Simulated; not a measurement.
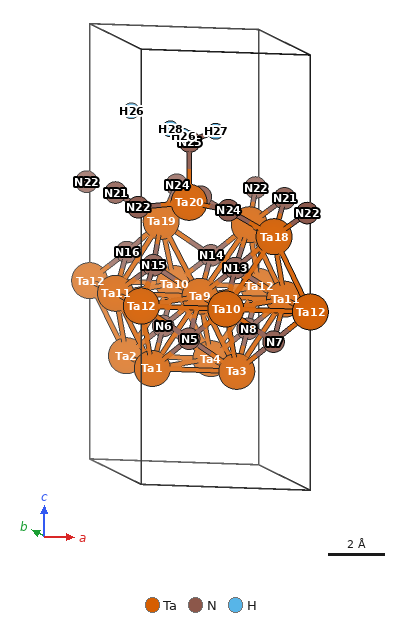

*The structure as given in the input (ball-and-stick view of the cell of the calculation, with the vacuum cut short, seen slightly off an axis; atoms are numbered from 1 in the order of the input). An atom can appear more than once, as a periodic image.*

Ta$_{12}$H$_{3}$N$_{13}$: single-point calculation (part 1 of 2)

The run: single-point calculation of Ta$_{12}$H$_{3}$N$_{13}$ (slab, 28 atoms in the cell). Method and program: DFT PBE+D3(BJ), scalar-relativistic, plane waves, PAW, no spin polarisation.

The structure derives from an entry of the Crystallography Open Database. It belongs to a series of runs on one base structure; here: the whole at its places in the relaxed adsorbed structure. Figures and captions count atoms from 1; the log counts them from 0 in places.

What the program printed:
```
Engine: dft, x86_64-unknown-linux-gnu
Pseudopotentials: kind: paw
Pseudopotential: Ta, paw, valence charge 13, recommended cutoff 420 eV (normal), Ta.paw
Pseudopotential: N, paw, valence charge 5, recommended cutoff 420 eV (normal), N.paw
Pseudopotential: H, paw, valence charge 1, recommended cutoff 420 eV (normal), H.paw
Functional definition: PBE
  parameter kappa = 0.804
  parameter beta = 0.06672455060314922
  exchange = pbe_x(kappa = kappa, mu = beta*pi^2/3)
  correlation = pbe_c(beta = beta)
Crystal: 28 atoms, lattice volume = 863.787 Å³
Basis set: ecut = 420 eV, 16917 PW (Γ), exchange–correlation on 90×90×360 points (8 copies of the dense FFT grid, shifted against one another)
Bands: 140, of which v1, the nominal top of the filled ones, is band 112 counted from 1 (111 counted from 0)
Symmetry: 1 space group operations
Space group: P1 (ITA 1), of the structure as read, at distance tolerance 9.5e-5 Å
k-points: 10 of 16 (time reversal used)
Non-local potential: Ta, projectors of the file, l = 0: 3, l = 1: 2, l = 2: 2, l = 3: 1
Non-local potential: N, projectors of the file, l = 0: 2, l = 1: 2, l = 2: 1
Non-local potential: H, projectors of the file, l = 0: 2, l = 1: 1
PAW form: soft (Blöchl's): semilocal exchange-correlation on the pseudo side does not see the compensation charge
PAW one-centre angular grid: Ta, 590 points (default); XC on 64 Gauss nodes
PAW one-centre angular grid: N, 110 points (default); XC on 64 Gauss nodes
PAW one-centre angular grid: H, 110 points (default); XC on 64 Gauss nodes
Initial density: superposition of atomic densities (neutral atoms: chi_scale 0, normalization atom), corrected by the library's trained network
Initial wavefunctions: pseudopotential atomic-orbital guess
Functional: x = pbe(κ = 0.804, μ = 0.2195149727645171), c = pbe(β = 0.06672455060314922)
SCF iter   1: F=—  HF=-124249.775585 eV  |F-HF|=—  |Δ(HF+E_count)|=         —  Δρ=1.01e-2  dr2=1.83e1  ethr=1.77e-3  p=0.623 e·Å  D=1.30e-1 V/Å  ΔV_dip=-3.38 eV  dr2_dipole=5.63e0  V_vac-E_F(+/−)=2.24/5.63 eV  ⟨swp⟩=9.5  Hψ=7487  notcnv=0
efield: sawtooth ramp at fractional position 0.9575 (placed from the atoms, in the widest stretch of the axis that holds none; the zero of the levels goes with the place), width 0.0400; the density the first Hamiltonian is built on has a dipole p = 0.623 e·Å; the dipole correction subtracts the counter field D = 1.30e-1 V/Å, which shifts the + side's vacuum level by -3.38 eV against the − side's; the planar-averaged density in the ramp window peaks in size at 7.5e-6 e/Å³
preconditioner: auto → LDOS  [insulator: Δε(μ)=0.240 eV  Ē_g=9.126 eV  σ=0.100 eV  W_gap=0.87  n_scr=148 (ndim 8)  ℏωp=14.3 eV  f_vac=0.594  D(μ)=4.10/eV (n_scr^D=6)  ε∞_Penn≈3.5  β→1.0]
SCF iter   2: F=—  HF=-124250.663529 eV  |F-HF|=—  |Δ(HF+E_count)|=   8.88e-1  Δρ=1.48e-2  dr2=3.32e1  ethr=1.77e-3  p=0.614 e·Å  D=1.29e-1 V/Å  ΔV_dip=-3.34 eV  dr2_dipole=9.97e0  V_vac-E_F(+/−)=1.33/4.67 eV  ⟨swp⟩=3.0  Hψ=2282  notcnv=0  defer=192
SCF iter   3: F=—  HF=-124249.230787 eV  |F-HF|=—  |Δ(HF+E_count)|=    1.43e0  Δρ=5.07e-3  dr2=3.89e0  ethr=1.77e-3  p=0.698 e·Å  D=1.46e-1 V/Å  ΔV_dip=-3.79 eV  dr2_dipole=1.06e0  V_vac-E_F(+/−)=1.16/4.96 eV  ⟨swp⟩=2.2  Hψ=1668  notcnv=0  defer=190
SCF iter   4: F=—  HF=-124249.087324 eV  |F-HF|=—  |Δ(HF+E_count)|=   1.43e-1  Δρ=9.10e-4  dr2=5.46e-2  ethr=1.73e-3  p=0.702 e·Å  D=1.47e-1 V/Å  ΔV_dip=-3.81 eV  dr2_dipole=1.79e-2  V_vac-E_F(+/−)=1.25/5.07 eV  ⟨swp⟩=2.0  Hψ=1374  notcnv=0  defer=186
SCF iter   5: F=—  HF=-124249.110078 eV  |F-HF|=—  |Δ(HF+E_count)|=   2.28e-2  Δρ=9.63e-4  dr2=5.42e-2  ethr=2.44e-5  p=0.707 e·Å  D=1.48e-1 V/Å  ΔV_dip=-3.84 eV  dr2_dipole=1.06e-2  V_vac-E_F(+/−)=1.20/5.03 eV  ⟨swp⟩=2.0  Hψ=2133  notcnv=0  defer=189
SCF iter   6: F=—  HF=-124249.106010 eV  |F-HF|=—  |Δ(HF+E_count)|=   4.07e-3  Δρ=3.03e-4  dr2=2.36e-3  ethr=2.42e-5  p=0.700 e·Å  D=1.47e-1 V/Å  ΔV_dip=-3.80 eV  dr2_dipole=3.89e-4  V_vac-E_F(+/−)=1.22/5.03 eV  ⟨swp⟩=2.0  Hψ=1393  notcnv=0  defer=189
SCF iter   7: F=—  HF=-124249.106307 eV  |F-HF|=—  |Δ(HF+E_count)|=   2.97e-4  Δρ=1.60e-4  dr2=1.05e-3  ethr=1.05e-6  p=0.704 e·Å  D=1.47e-1 V/Å  ΔV_dip=-3.82 eV  dr2_dipole=1.16e-4  V_vac-E_F(+/−)=1.20/5.02 eV  ⟨swp⟩=2.1  Hψ=2219  notcnv=0  defer=189
SCF iter   8: F=—  HF=-124249.106215 eV  |F-HF|=—  |Δ(HF+E_count)|=   9.11e-5  Δρ=6.67e-5  dr2=6.87e-5  ethr=4.69e-7  p=0.704 e·Å  D=1.47e-1 V/Å  ΔV_dip=-3.82 eV  dr2_dipole=1.46e-7  V_vac-E_F(+/−)=1.19/5.02 eV  ⟨swp⟩=2.2  Hψ=1728  notcnv=0  defer=189
SCF iter   9: F=—  HF=-124249.106355 eV  |F-HF|=—  |Δ(HF+E_count)|=   1.40e-4  Δρ=2.38e-5  dr2=2.82e-5  ethr=3.07e-8  p=0.704 e·Å  D=1.48e-1 V/Å  ΔV_dip=-3.83 eV  dr2_dipole=2.99e-6  V_vac-E_F(+/−)=1.19/5.02 eV  ⟨swp⟩=3.0  Hψ=2263  notcnv=0  defer=190
SCF iter  10: F=—  HF=-124249.106354 eV  |F-HF|=—  |Δ(HF+E_count)|=   1.12e-6  Δρ=5.06e-6  dr2=5.81e-7  ethr=1.26e-8  p=0.705 e·Å  D=1.48e-1 V/Å  ΔV_dip=-3.83 eV  dr2_dipole=4.43e-8  V_vac-E_F(+/−)=1.19/5.02 eV  ⟨swp⟩=2.1  Hψ=1700  notcnv=0  defer=190
SCF iter  11: F=—  HF=-124249.106354 eV  |F-HF|=—  |Δ(HF+E_count)|=   1.95e-7  Δρ=3.05e-6  dr2=1.25e-7  ethr=4.46e-11  p=0.705 e·Å  D=1.48e-1 V/Å  ΔV_dip=-3.83 eV  dr2_dipole=1.51e-8  V_vac-E_F(+/−)=1.19/5.02 eV  ⟨swp⟩=24.4  Hψ=9633  notcnv=0
SCF iter  12: F=-124249.106354 eV  HF=-124249.106354 eV  |F-HF|=9.71e-8  |Δ(HF+E_count)|=   1.73e-9  Δρ=1.46e-6  dr2=7.82e-8  ethr=4.46e-11  p=0.705 e·Å  D=1.48e-1 V/Å  ΔV_dip=-3.83 eV  dr2_dipole=2.99e-8  V_vac-E_F(+/−)=1.19/5.02 eV  ⟨swp⟩=8.1  Hψ=6066  notcnv=0
SCF 1 converged in 12 iterations: F = -124249.106354 eV  dr2 = 7.82e-8
  greatest PAW one-centre occupation: 0.999 electrons in one spin orbital (limit 2), on the Ta atom at site 19 (counted from 0), in its partial waves of l = 0
```

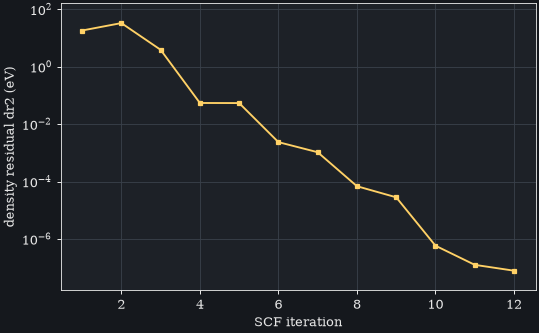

*Convergence of the self-consistent field: density residual dr2 against the SCF iteration.*

The residual falls almost steadily, with no more than small rises.

```
SCF converged after 12 iterations
Free energy (F): -124249.106354 eV
Harris-Foulkes:  -124249.106354 eV  (|F-HF|=9.71e-8)
Internal energy: -124249.056185 eV  (E = F + TS)
E sigma→0 (E₀):  -124249.081269 eV
Entropy (-TS):   -0.050170 eV (-1.792 meV/atom)
Fermi energy:    4.317580 eV
Dipole field:    D = 0.147824 V/Å  (p = 0.705651 e·Å, saw-weighted, corrected)
Work function:   Φ+ = 1.1836 eV   Φ− = 5.0174 eV
Levels:          The Fermi level and band energies are counted from a zero that moves with the ramp; work functions are not
--- Per-component energies (eV) ---
  E_band       = -4174.095106
  E_kinetic    = 6139.451044
  E_local      = -279967.807720  (includes V_loc(G=0)·N_el)
  E_nonlocal   = 769.800314
  E_hartree    = 136964.004136
  E_xc         = -3429.876398
  E_vxc        = -3476.675397  (∫ρ·V_xc dr)
  E_paw        = -102416.971300  (= ΣΔE_a)
  E_vpaw       = -1608.506074  (= ΣTr[D̂ρ^β])
  E_aug_tail   = -0.000796  (compensation charges beyond the density's cutoff)
  E_efield     = 0.052156  (sawtooth field / dipole correction)
  E_vefield    = 41.697672  (∫n·V_field dr)
  E_ewald      = 117700.224013
  E_disp       = -7.931634  (pairwise vdW)
  E_smearing   = -0.050170  (= −TS)
  E_closure    = -0.000000  (closes the sum)
  Σ components = -124249.106354   (vs F -124249.106354, Δ=0.00e0)
--- Forces (eV/Å), atoms counted from 1 ---
  atom   1  Ta     0.06425801    -0.03636107     0.45233461
  atom   2  Ta     0.00033563     0.06787439     0.46360423
  atom   3  Ta    -0.05800684    -0.03306098     0.46350795
  atom   4  Ta     0.00696683    -0.00324259     0.55378078
  atom   5  N      0.00124076     0.00062106    -0.63467797
  atom   6  N      0.18523918     0.10959312    -0.74033753
  atom   7  N     -0.00321410    -0.21502827    -0.74077424
  atom   8  N     -0.18579566     0.10643044    -0.75529268
  atom   9  Ta     0.02122170    -0.68771421     0.23215539
  atom  10  Ta    -0.61229190     0.35390548     0.21854084
  atom  11  Ta    -0.02464145     0.01228602     0.23332575
  atom  12  Ta     0.60604006     0.32517338     0.23390417
  atom  13  N      0.00116416     0.00237569    -0.00339270
  atom  14  N      0.00124607    -0.00029211     0.00659796
  atom  15  N      0.00073226     0.00132271    -0.00759893
  atom  16  N     -0.00084834    -0.00120355    -0.00477222
  atom  17  Ta    -0.01467751     0.00336754     0.00723813
  atom  18  Ta     0.00978699    -0.01053085    -0.01258594
  atom  19  Ta     0.01421018    -0.00780570    -0.01629614
  atom  20  Ta    -0.01298747     0.01214348    -0.00095122
  atom  21  N     -0.00431394     0.00356749     0.01190586
  atom  22  N      0.00535754     0.00304103     0.01059978
  atom  23  N      0.00203680    -0.01243479     0.01263195
  atom  24  N     -0.00117447     0.00360268     0.01016066
  atom  25  N      0.00004412     0.01452374    -0.00515888
  atom  26  H      0.00573346    -0.02301654     0.00663134
  atom  27  H      0.01030134     0.00151481     0.00410756
  atom  28  H     -0.01797337     0.00934637     0.00076340
  max |Σ_I F_I| component: 4.81e-5 eV/Å
--- Band table (eV; the first three rows and the last of 10) ---
  k-point 0: bands = ["-65.0763", "-65.0466", "-65.0439", "-64.7503", "-64.6566", "-64.6264", "-64.6144", "-64.5759", "-64.2956", "-64.2619", "-64.2617", "-64.2556", "-32.1040", "-32.0451", "-32.0441", "-31.8161", "-31.7341", "-31.6664", "-31.6631", "-31.5839", "-31.5061", "-31.5032", "-31.4589", "-31.4526", "-31.4039", "-31.3678", "-31.2914", "-31.2909", "-31.2027", "-31.1673", "-31.1653", "-31.1414", "-31.1321", "-31.0620", "-30.9946", "-30.9931", "-30.9877", "-30.9851", "-30.9835", "-30.9392", "-30.9179", "-30.9178", "-30.8879", "-30.5674", "-30.5627", "-30.5627", "-30.4335", "-30.4333", "-16.4825", "-13.6308", "-12.6487", "-12.5425", "-12.5420", "-12.1363", "-11.6227", "-11.3849", "-11.3837", "-10.6084", "-9.8645", "-9.8550", "-9.8368", "-6.6471", "-6.6443", "-4.8768", "-4.8744", "-4.7924", "-4.5640", "-3.1388", "-2.8637", "-2.8633", "-2.8108", "-2.5751", "-2.5740", "-2.4813", "-2.4672", "-2.4650", "-2.4577", "-2.2551", "-2.1390", "-2.1362", "-1.7238", "-1.5239", "-1.5225", "-1.2864", "-1.2851", "-1.0068", "-1.0019", "-0.7865", "-0.7840", "-0.4986", "-0.4936", "0.1931", "0.4016", "0.4026", "0.7630", "0.8771", "0.8782", "0.9449", "1.2299", "1.2363", "1.4166", "1.4206", "1.8355", "2.8576", "3.3183", "3.3241", "3.4467", "3.6316", "3.6351", "3.8837", "4.2571", "4.2576", "4.2593", "4.4152", "4.7600", "5.2029", "5.2037", "5.5897", "5.5929", "5.6821", "5.8252", "6.0625", "6.0639", "6.1641", "6.1662", "6.2552", "6.6212", "6.6418", "6.6696", "6.6754", "6.8454", "6.8719", "6.8764", "6.8965", "6.8972", "7.1825", "7.2936", "7.2974", "7.3811", "7.4432"]
  k-point 1: bands = ["-65.0723", "-65.0490", "-65.0452", "-64.7506", "-64.6533", "-64.6289", "-64.6151", "-64.5761", "-64.2905", "-64.2660", "-64.2617", "-64.2566", "-32.0450", "-31.9867", "-31.9711", "-31.7889", "-31.6911", "-31.6774", "-31.6558", "-31.6308", "-31.5683", "-31.5038", "-31.4506", "-31.4249", "-31.4059", "-31.3806", "-31.3508", "-31.3111", "-31.2125", "-31.1880", "-31.1672", "-31.1342", "-31.1212", "-31.0815", "-31.0621", "-31.0000", "-30.9534", "-30.9525", "-30.9374", "-30.9220", "-30.9155", "-30.9053", "-30.8828", "-30.6119", "-30.6089", "-30.5454", "-30.5186", "-30.4527", "-16.4821", "-13.3709", "-12.5621", "-12.4684", "-12.4272", "-12.0880", "-11.7462", "-11.5700", "-11.4770", "-10.6077", "-10.0188", "-9.9044", "-9.8828", "-6.6517", "-6.6453", "-4.5264", "-4.4640", "-4.3744", "-4.2616", "-3.1774", "-3.0746", "-3.0723", "-2.9287", "-2.7669", "-2.4854", "-2.4759", "-2.3675", "-2.3569", "-2.2625", "-2.1026", "-2.0716", "-2.0413", "-1.7640", "-1.6615", "-1.6330", "-1.4973", "-1.4772", "-1.3181", "-1.1914", "-0.9771", "-0.8846", "-0.4681", "-0.4313", "-0.2468", "0.1648", "0.2954", "0.7178", "0.7321", "1.0073", "1.1048", "1.2492", "1.4283", "1.7463", "1.7951", "1.9697", "2.5829", "2.9642", "3.6619", "3.6908", "3.7045", "3.9358", "3.9461", "3.9793", "4.0112", "4.1720", "4.6960", "4.8943", "5.1718", "5.2651", "5.3185", "5.5097", "5.5162", "5.7548", "5.8075", "5.9944", "6.0652", "6.1506", "6.2413", "6.2488", "6.2794", "6.3896", "6.4893", "6.6047", "6.6907", "6.8406", "6.8499", "6.9271", "6.9587", "7.0614", "7.0713", "7.2545", "7.2984"]
```

The PBE+D3(BJ) single point behind this (28 atoms in its input) took 19 s of wall time on 4 threads of Intel Xeon 6975P-C (Granite Rapids), with a peak memory of 2.7 GiB. The command was `dft run input.yaml --threads 4 --pin off --max-ram 10240MiB --backend cpu --events-out ev --progress --plain --runs-dir out`. The host was shared, so the time is rough. The program was a development build.
